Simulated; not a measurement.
# VOF2 (model structure) sheet: optical absorption, part 2 of 2

Wanted: the polarisability per area and the absorbance of a VOF2 (model structure) sheet. The structure is a model built here, which may or may not match a known phase.

DFT, PBE+U, plane-wave PAW, default files, scalar-relativistic, independent-particle optical response without local fields.

So far: Set-up; Relaxation.

### Step 3. Ground state and bands

The self-consistent density comes first; it also tells whether there is a gap, which decides the occupations and the need for a Drude term.

This step: DFT, PBE+U, plane-wave PAW, default files, scalar-relativistic, ground state.

The cell differs from the one that the last finished run ended in (c 29.152 → 17.470 Å).

The input, input.yaml:

```yaml
crystal:
  lattice:
    - [4.8437713203, -0.3542688859, 0.0]
    - [2.087122427, 2.2280350603, 0.0]
    - [0.0, 0.0, 17.47]
  atoms:
    - { symbol: V, position: [0.9335703784, 0.5664296216, 0.5], spin: 2.0 }
    - { symbol: F, position: [-0.00101033, 0.00101033, 0.4291877162] }
    - { symbol: F, position: [-0.00101033, 0.00101033, 0.5708122838] }
    - { symbol: O, position: [0.5019530315, -0.0019530315, 0.5] }
magnetization:
  spin_polarized: true
kpoints:
  mp_grid: { grid: [11, 11, 1] }
  band_path:
    path:
      - [0.0, 0.0, 0.0]
      - [-0.5, -0.5, 0.0]
      - [0.0, -0.5, 0.0]
      - [0.5, 0.0, 0.0]
      - [0.0, 0.0, 0.0]
      - [0.0, -0.5, 0.0]
    npoints: 12
scf:
  occupations: { method: fermi_dirac, width: 0.05 }
  n_extra_bands: 9
hamiltonian:
  xc: pbe
  pseudopotentials: { kind: paw }
  hubbard: [{ species: V, l: d, u_eff: 3.25 }]
output:
  forces: true
  stress: true
  populations: true
  write_bands: true
  write_density: true
  write_potential: true
  elf: true
  volumetric_format: npy
```

On the command line:

```
$ dft run input.yaml --threads 4 --pin off --max-ram 8192MiB --backend cpu --events-out ev --progress --plain --runs-dir out
```

Numbers of over 12 decimals in the logs are rounded to 6 here.

Output:

```text
[...]
Crystal: 4 atoms, lattice volume = 201.455 Å³
Basis set: ecut = 420 eV, 3921 PW (Γ), exchange–correlation on 72×48×240 points (8 copies of the dense FFT grid, shifted against one another)
Bands: 26, of which v1, the nominal top of the filled ones, is band 17 counted from 1 (16 counted from 0)
Symmetry: 4 space group operations
[...]
k-points: 36 of 121 (time reversal used)
[...]
Starting moments: Σ|m| = 2 μB on 1 of 4 sites
[...]
SCF iter   1: F=—  HF=-5099.230436 eV  |F-HF|=—  |Δ(HF+E_count)|=         —  Δρ=5.96e-2 (↑5.96e-2 ↓4.39e-2)  dr2=1.85e1  dr2_m=8.92e-1  M=1.000 μB ∫|m|=1.293 μB  β_m=0.30  ethr=3.10e-3  ⟨swp⟩=6.9  Hψ=9030  notcnv=0  defer=4
[...]
SCF iter  15: F=-5096.438225 eV  HF=-5096.438225 eV  |F-HF|=1.38e-9  |Δ(HF+E_count)|=   1.37e-7  Δρ=1.27e-6 (↑9.79e-7 ↓1.27e-6)  dr2=8.14e-10  dr2_m=2.05e-9  M=1.000 μB ∫|m|=1.344 μB  ethr=3.03e-10  ⟨swp⟩=17.1  Hψ=14663  notcnv=0
SCF 1 converged in 15 iterations: F = -5096.438225 eV  dr2 = 8.14e-10
[...]
WARN: The output density's exchange-correlation potential varies sharply where the density is thin. Do not read a vacuum level from v_tot or v_xc, or from such a field of the output density. On a cell that repeats whose density bears no net charge and no dipole along the vacuum's axis use v_es (v_loc + v_h of the components); under efield.dipole_correction with no amplitude use v_es + v_field, which holds any externa [...]
NSCF: frozen V_eff on 61 k-points
SCF converged after 15 iterations
Magnetization: 1.0000 μB (17.0000 up, 16.0000 down)
Absolute magnetization: 1.3457 μB (∫|ρ↑−ρ↓|, with the PAW one-centre terms)
[...]
Per-site moments (μB) at R_I (Å): [(0.755900, 0.672505), (0.00233107, 0.816865), (0.00233107, 0.816865), (-0.121913, 0.672505)]
Free energy (F): -5096.438225 eV
[...]
Internal energy: -5096.438225 eV  (E = F + TS)
E sigma→0 (E₀):  -5096.438225 eV
Fermi energy:    -3.997234 eV
[...]
--- Forces (eV/Å), atoms counted from 1 ---
  atom   1  V     -0.00243428     0.00228032    -0.00000000
  atom   2  F     -0.00019504     0.00018270    -0.00002236
  atom   3  F     -0.00019504     0.00018270     0.00002236
  atom   4  O      0.00282967    -0.00265071     0.00000000
  max |Σ_I F_I| component: 5.32e-6 eV/Å
--- Stress (GPa, compression-positive) ---
        0.007076      -0.010416       0.000000
       -0.010416       0.005714       0.000000
        0.000000       0.000000      -0.000369
  P = ⅓ Tr σ = 0.0041 GPa (0.041 kbar)
--- Band table (eV; the first three rows and the last of 72) ---
  k-point 0 ↑: bands = [... 13 lower, -6.8398, -6.7323, -6.1848, -5.2838, -2.6383, -2.5863, -1.4242, -0.3033, ... 5 higher]
  k-point 1 ↑: bands = [... 13 lower, -6.9869, -6.6252, -6.3206, -5.3251, -2.5432, -2.5343, -1.1734, -0.3825, ... 5 higher]
  k-point 2 ↑: bands = [... 13 lower, -7.5393, -6.5036, -6.5007, -5.3551, -2.3443, -2.3160, -0.5618, -0.5496, ... 5 higher]
  k-point 35 ↓: bands = [... 13 lower, -7.1905, -6.9106, -6.6348, -1.9662, -1.7769, -0.7066, -0.4530, -0.3621, ... 5 higher]
Occupation matrices written to <dir>
--- Löwdin populations: 4 sites ---
  site symbol       q [e]    m [muB]
     0      V     11.4299     1.1528
     1      F      7.4846     0.0037
     2      F      7.4846     0.0037
     3      O      6.4952    -0.1728
  spilling = 0.003202 (of n_electrons = 33.000000)
```

Elapsed: 16 s, on 4 threads of Intel Xeon 6975P-C (Granite Rapids), shared host; peak memory 0.87 GiB; 58 s of CPU time.

Reading the cycles: dr2 is the Hartree energy of the density residual (eV), the measure of convergence; HF is the Harris–Foulkes estimate of the energy, which meets the free energy F at convergence.

Read-outs, printed or worked out from the files:

| Quantity | Value |
| --- | --- |
| free energy | -5096.4382 eV |
| Fermi energy | -3.997 eV |
| gap by band count | 2.545 eV |
| magnetization | 1 μB |
| absolute magnetization | 1.346 μB |
| site moments | 0.7559, 0.002331, 0.002331, -0.1219 μB |
| electrons | 33 |
| symmetry operations | 4 |
| gap on the k-mesh | 2.545 eV |
| gap on the path | 2.544 eV |

There is a gap, 2.54 eV on the path, so no carriers' term is needed.

Both spins together. Electronic bands along the path, in eV, zero at the Fermi level; v1 is the highest filled band, c1 the lowest empty one:

| point | v4 | v3 | v2 | v1 | c1 | c2 | c3 | c4 |
| --- | --- | --- | --- | --- | --- | --- | --- | --- |
| Γ | -2.68 | -2.22 | -2.19 | -1.29 | 1.36 | 1.41 | 2.19 | 2.23 |
| X | -2.88 | -2.64 | -2.60 | -1.75 | 1.26 | 1.40 | 2.03 | 2.23 |
| S | -3.37 | -2.31 | -2.23 | -1.75 | 2.35 | 2.59 | 3.12 | 3.15 |
| Y | -2.83 | -2.21 | -2.15 | -1.42 | 2.53 | 2.60 | 3.14 | 3.26 |
| Γ | -2.68 | -2.22 | -2.19 | -1.29 | 1.36 | 1.41 | 2.19 | 2.23 |
| S | -3.37 | -2.31 | -2.23 | -1.75 | 2.35 | 2.59 | 3.12 | 3.15 |

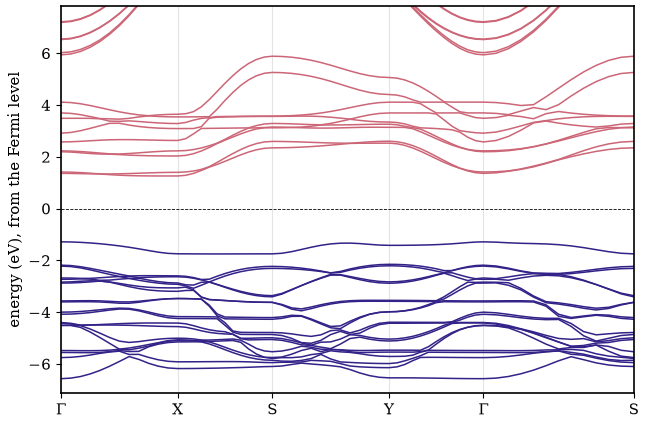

Electronic bands along the path; lines of filled and empty bands in two colours.

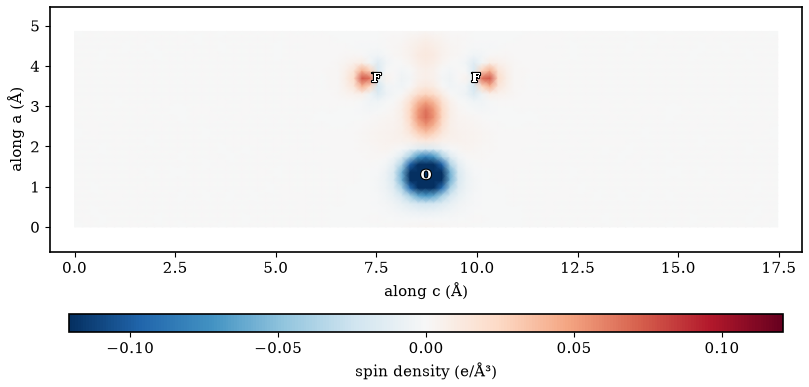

Spin density in the ca plane at fractional y = 0.001, with atoms of F and O within 0.2 Å of it. The map starts off the cell's origin, so that atoms lie inside it.

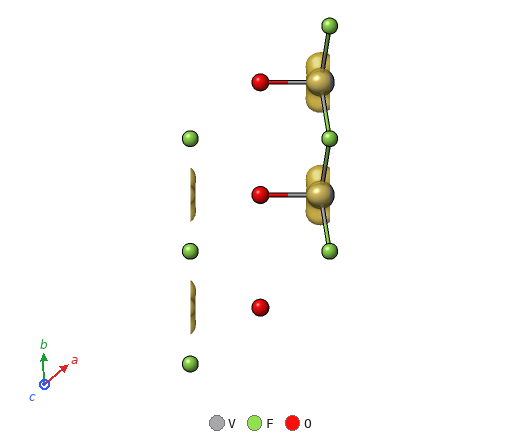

Surface of spin density = 0.37 e/Å³, which holds about 50 % of the integral of its size. 1×2×1 cells are drawn. Bonds to atoms that aren't drawn are left out.

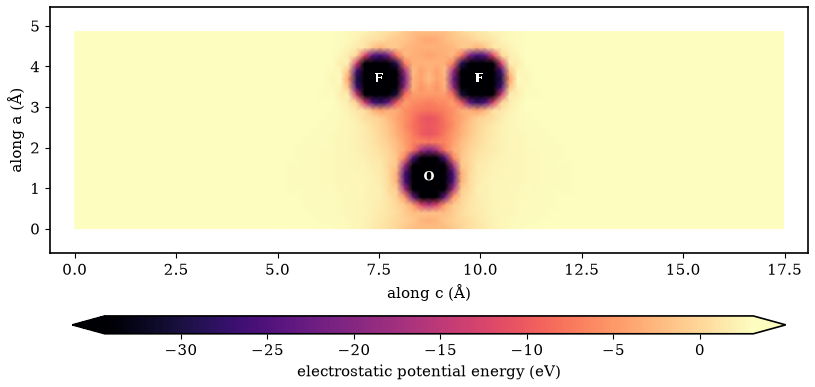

Electrostatic potential energy in the ca plane at fractional y = 0.001, with atoms of F and O within 0.2 Å of it. With pseudopotentials it is smooth inside the atoms' cores, unlike the true potential. The map starts off the cell's origin, so that atoms lie inside it.

### Step 4. Spectrum

With the density converged, the vertical transitions are summed over the zone.

This step: DFT, PBE+U, plane-wave PAW, default files, scalar-relativistic, independent-particle optical response without local fields.

input.yaml, the sections that differ from step 3:

```yaml
kpoints:
  mp_grid: { grid: [11, 11, 1] }
scf:
  occupations: { method: gaussian, width: 0.02 }
output:
  optics:
    e_range: [0, 20]
    de: 0.05
    sigma: 0.15
    nscf_kmesh: { grid: [20, 20, 1] }
    bands: { spectra_wanted_up_to: 20 }
# crystal, magnetization, hamiltonian: as in step 3
```

Output:

```text
[...]
Crystal: 4 atoms, lattice volume = 201.455 Å³
Basis set: ecut = 420 eV, 3921 PW (Γ)
Bands: 22, of which v1, the nominal top of the filled ones, is band 17 counted from 1 (16 counted from 0)
Symmetry: 4 space group operations
[...]
k-points: 36 of 121 (time reversal used)
[...]
Starting moments: Σ|m| = 2 μB on 1 of 4 sites
[...]
SCF iter   1: F=—  HF=-5099.219571 eV  |F-HF|=—  |Δ(HF+E_count)|=         —  Δρ=5.96e-2 (↑5.96e-2 ↓4.39e-2)  dr2=1.85e1  dr2_m=8.93e-1  M=1.000 μB ∫|m|=1.291 μB  β_m=0.30  ethr=3.10e-3  ⟨swp⟩=6.3  Hψ=7571  notcnv=0
[...]
SCF iter  19: F=-5096.438262 eV  HF=-5096.438262 eV  |F-HF|=5.46e-12  |Δ(HF+E_count)|=    0.00e0  Δρ=3.78e-8 (↑3.78e-8 ↓2.62e-8)  dr2=3.17e-12  dr2_m=1.23e-12  M=1.000 μB ∫|m|=1.344 μB  ethr=1.00e-12  ⟨swp⟩=9.5  Hψ=5678  notcnv=0
SCF 1 converged in 19 iterations: F = -5096.438262 eV  dr2 = 3.17e-12
[...]
output.optics: what the bands over the 68 summed would add to eps1, eps2 and the energy-loss function is held between a lower and an upper bound (7 Lanczos steps). eps1, eps2 and their loss function (loss_summed_bands) are given on every row as the summed bands alone make them. Along an axis, on a row where the two bounds hold the loss function to about 1 % of the greater of itself and 0.5 % of |1/eps|, its cell (loss_completed) is given, with the completed eps1 and eps2 that it is formed of (a cell that is left empty reads nan in the table and null in the record). The two bounds hold it so along every axis on all 401 rows up to 20.000 eV. [rest of the remark cut]
SCF converged after 19 iterations
Magnetization: 1.0000 μB (17.0000 up, 16.0000 down)
Absolute magnetization: 1.3456 μB (∫|ρ↑−ρ↓|, with the PAW one-centre terms)
[...]
Per-site moments (μB) at R_I (Å): [(0.755886, 0.672505), (0.00232947, 0.816865), (0.00232947, 0.816865), (-0.121895, 0.672505)]
Free energy (F): -5096.438262 eV
[...]
Internal energy: -5096.438262 eV  (E = F + TS)
E sigma→0 (E₀):  -5096.438262 eV
Fermi energy:    -4.011558 eV
[...]
--- Band table (eV; the first three rows and the last of 72) ---
  k-point 0 ↑: bands = [... 13 lower, -6.8398, -6.7323, -6.1848, -5.2838, -2.6382, -2.5862, -1.4243, -0.3033, ... 1 higher]
  k-point 1 ↑: bands = [... 13 lower, -6.9868, -6.6252, -6.3206, -5.3251, -2.5431, -2.5342, -1.1735, -0.3824, ... 1 higher]
  k-point 2 ↑: bands = [... 13 lower, -7.5392, -6.5036, -6.5007, -5.3551, -2.3442, -2.3159, -0.5618, -0.5496, ... 1 higher]
  k-point 35 ↓: bands = [... 13 lower, -7.1904, -6.9106, -6.6347, -1.9662, -1.7769, -0.7066, -0.4530, -0.3621, ... 1 higher]
Occupation matrices written to <dir>
```

It took 1.8 min on 4 threads; peak memory 4.1 GiB.

This step gave:

```
magnetization                                         : 1.000 μB
site moments                                          : 0.7559, 0.002329, 0.002329, -0.1219 μB
static polarisability along x                         : 1.300 Å
onset (0.5 % absorbance, or the direct gap if higher) : 3.462 eV
strongest absorbance peak                             : 5.458 eV
peak absorbance                                       : 7.570 %
least direct gap on the mesh                          : 2.646 eV
bands summed                                          : 68
spectra valid up to                                   : 26.37 eV
program's estimate of the k-sum error in Im epsilon   : 0.49 %
electrons in the f-sum                                : 14.86
```

The absorbance of the free sheet has structure finer than the step of the table below, so its rows give means over 1 eV, whole bins alone (the curve runs from 0 to 20 eV). Peaks (eV: height): E ∥ x 4.1: 6.23, 5.5: 7.57, 7.4: 7.39, 8.7: 5.77, 19.2: 5.26; E ∥ y 4.1: 5.63, 5.5: 6.87, 7.4: 7.80, 8.7: 6.22, 19.2: 5.45.

The absorbance of the free sheet by photon energy; means over each step:

| photon energy (eV) | E ∥ x (%) | E ∥ y (%) |
| --- | --- | --- |
| 1 | 0 | 0 |
| 2 | 0.00135 | 0.00152 |
| 3 | 0.206 | 0.211 |
| 4 | 4.39 | 3.96 |
| 5 | 6.43 | 5.86 |
| 6 | 6.06 | 5.61 |
| 7 | 6.08 | 6.16 |
| 8 | 4.89 | 5.13 |
| 9 | 4.21 | 4.42 |
| 10 | 1.89 | 1.89 |
| 11 | 1.41 | 1.37 |
| 12 | 1.42 | 1.38 |
| 13 | 1.59 | 1.59 |
| 14 | 2.39 | 2.40 |
| 15 | 3.00 | 3.04 |
| 16 | 3.45 | 3.57 |
| 17 | 4.11 | 4.24 |
| 18 | 4.48 | 4.54 |
| 19 | 4.74 | 4.88 |

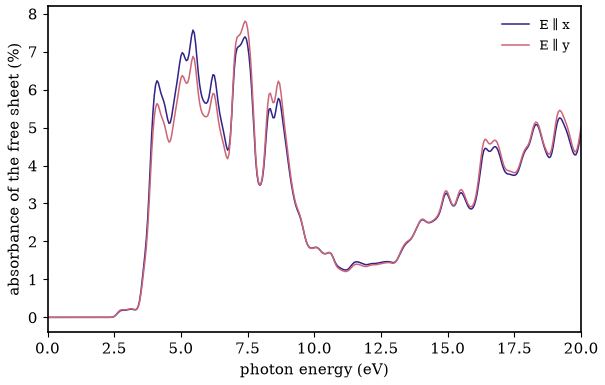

Absorbance of the free sheet, plotted against photon energy.

The Im polarisability per area has structure finer than the step of the table below, so its rows give means over 1 eV, whole bins alone (the curve runs from 0 to 20 eV). Peaks (eV: height): E ∥ x 4.1: 2.55, 5.5: 2.36, 7.3: 1.70, 8.7: 1.11; E ∥ y 4.1: 2.29, 5.5: 2.13, 7.4: 1.80, 8.7: 1.21, 19.2: 0.472.

Table of Im polarisability per area by photon energy; means over each step:

| photon energy (eV) | E ∥ x (Å) | E ∥ y (Å) |
| --- | --- | --- |
| 1 | 0 | 0 |
| 2 | 8.6e-4 | 9.7e-4 |
| 3 | 0.105 | 0.108 |
| 4 | 1.78 | 1.60 |
| 5 | 2.16 | 1.95 |
| 6 | 1.70 | 1.56 |
| 7 | 1.45 | 1.47 |
| 8 | 1.02 | 1.07 |
| 9 | 0.778 | 0.820 |
| 10 | 0.304 | 0.303 |
| 11 | 0.204 | 0.200 |
| 12 | 0.189 | 0.183 |
| 13 | 0.195 | 0.194 |
| 14 | 0.274 | 0.275 |
| 15 | 0.324 | 0.329 |
| 16 | 0.350 | 0.363 |
| 17 | 0.397 | 0.410 |
| 18 | 0.409 | 0.415 |
| 19 | 0.412 | 0.424 |

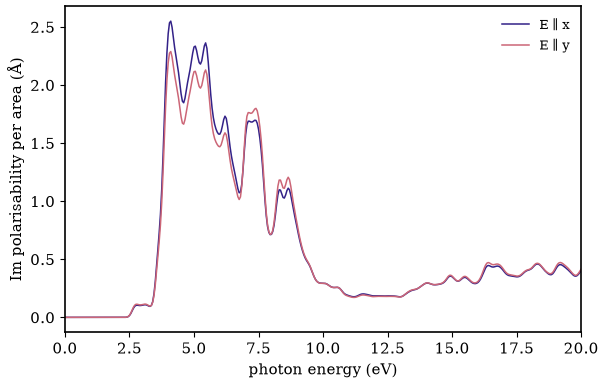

Im polarisability per area, plotted against photon energy.

Re polarisability per area against photon energy:

| photon energy (eV) | E ∥ x (Å) | E ∥ y (Å) |
| --- | --- | --- |
| 0 | 1.30 | 1.24 |
| 2 | 1.51 | 1.44 |
| 4 | 2.58 | 2.41 |
| 6 | 0.158 | 0.262 |
| 8 | -0.315 | -0.248 |
| 10 | -0.349 | -0.347 |
| 12 | -0.0287 | -0.0140 |
| 14 | 0.139 | 0.154 |
| 16 | 0.183 | 0.204 |
| 18 | 0.102 | 0.106 |
| 20 | 0.0220 | 0.0249 |

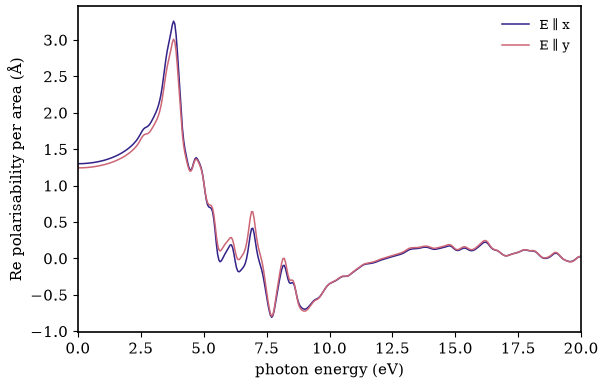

Re polarisability per area, plotted against photon energy.

### Step 5. What came out

* gap on the path: 2.54 eV
* static polarisability along x: 1.30 Å
* onset (0.5 % absorbance, or the direct gap if higher): 3.46 eV
* strongest absorbance peak: 5.46 eV
* peak absorbance: 7.57 %

**Reading.** At this level (PBE+U, independent particles) the VOF2 sheet has a static in-plane polarisability of 1.30 Å and absorbs 0.0 % of green light at normal incidence (E ∥ x). The absorbance passes 0.5 % only at 3.46 eV, 0.82 eV above the least direct gap: the lowest transitions are weak or forbidden for this polarisation, or few states take part. In the base run the highest peak of the absorbance is 7.6 % of normally incident light, at 5.46 eV (E ∥ x, up to 20 eV). Excitons and phonon-assisted transitions are missing, and so are local fields. In the base run ε includes the program's bounded estimate of what the bands above those summed add. The magnetic state comes from one start and need not be the lowest. In the base run the cell is 17.5 Å high, and the in-plane polarisability is (ε − 1) times that height over 4π; a run in another cell uses its own height.

[Logs are printed without paths, hosts, clocks, repeated set-up lines and the standing remarks that a program may print on its own settings, such as how far it seeks lower states.]

[Hosts, paths, dates, database ids (printed as entryN), source tags and the programs' standing remarks are cut or masked in the printed files.]
